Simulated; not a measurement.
# Band structure of SiC under strain

Moissanite (SiC), hexagonal, space group P6₃mc (No. 186); a = 3.076 Å and c = 5.048 Å. Computed with LDA (a plane-wave cutoff of 420 eV and 9 × 9 × 4 k-points). Changes of the cell edges count from the unstrained cell. Each panel has its zero at its own valence-band top.

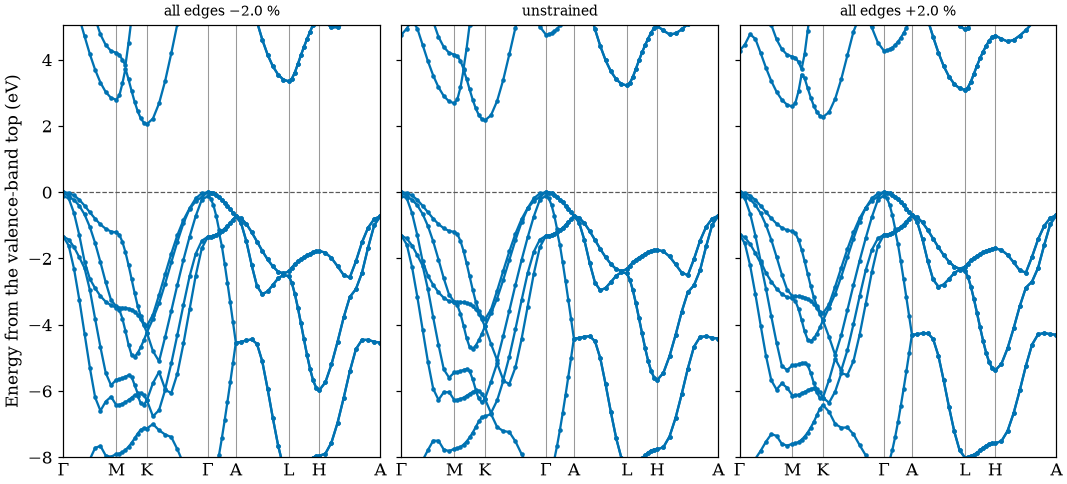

```
            cell  gap on the path (eV)  smallest vertical gap (eV)  valence top  conduction bottom
all edges −2.0 %                  2.05                        4.00            Γ                  K
      unstrained                  2.17                        3.88            Γ                  K
all edges +2.0 %                  2.27                        3.76            Γ                  K
```

The gap on this path is largest at all edges +2.0 %, 2.27 eV, and smallest at all edges −2.0 %, 2.05 eV. Gaps from LDA tend to fall short of measured ones, often by a third or more.

Run times and hardware (SCF and bands, LDA, SiC, 4 atoms, k-mesh 9×9×4, cutoff 420 eV): 3 runs, 1.3 to 2 s each, on 1 × NVIDIA GB200 (shared by up to 2 runs) with 16 threads of Arm Neoverse V2, shared host.
